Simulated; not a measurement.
# TiAg in the zone of its parent lattice

TiAg in the tetragonal space group P4/nmm, with a = 2.904 Å and c = 8.133 Å. The primitive cell is four times as large as that of a simpler lattice with one atom a cell, if the elements that take turns on its sites are counted as one. Left: every level that holds over 1.5 % of a small-cell state at that k, drawn alike. Right: the same levels with an area in proportion to that share. Calculated with the LDA functional (a plane-wave cutoff of 420 eV and 12 × 12 × 4 k-points). Zero is the Fermi level. Labels are those of the small cell's zone, taken as ideal and cubic; the true cell departs from that a little, so points that a cubic lattice makes alike can differ here.

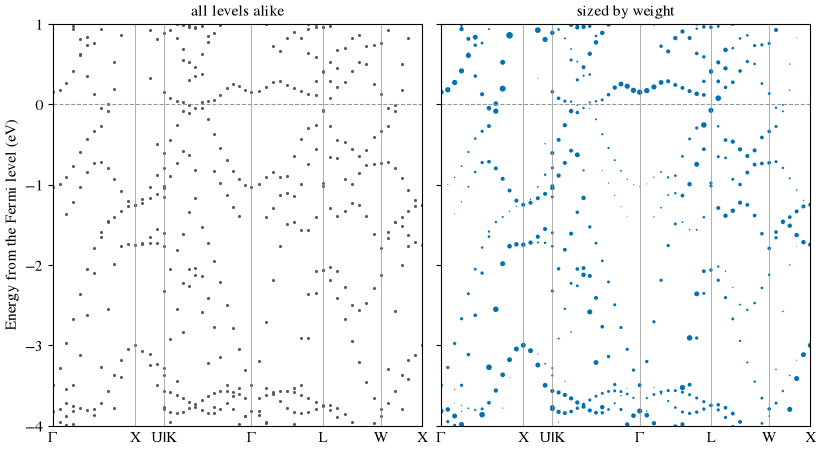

Levels that hold at least 0.8 of a state, those at one energy counted together, carry under 1 % of the filled weight down to −4.0 eV, fragments under one half 89 %. In this range no band of the simple lattice runs through unbroken. Deeper bands aren't counted, and may be mixed less or more.

## Questions

1. Why are some of the bands faint?

## Answers

1. The true cell is four times as large, so four wave vectors of the small cell fold onto one, and the order mixes their states. A state's shares over them add up to one. A state that is faint here has its weight at the others.

At this cell the functional itself gives a pressure of −8 GPa. Spin–orbit coupling is left out. The structure is taken as given: this run doesn't tell whether it is the form that the compound takes at room conditions.

Run time: 7.4 s on 4 threads of Arm Neoverse V2, shared host (SCF, states at listed k-points, bands and DOS, LDA, TiAg, 4 atoms, k-mesh 12×12×4, cutoff 420 eV, dense mesh 16×16×6).
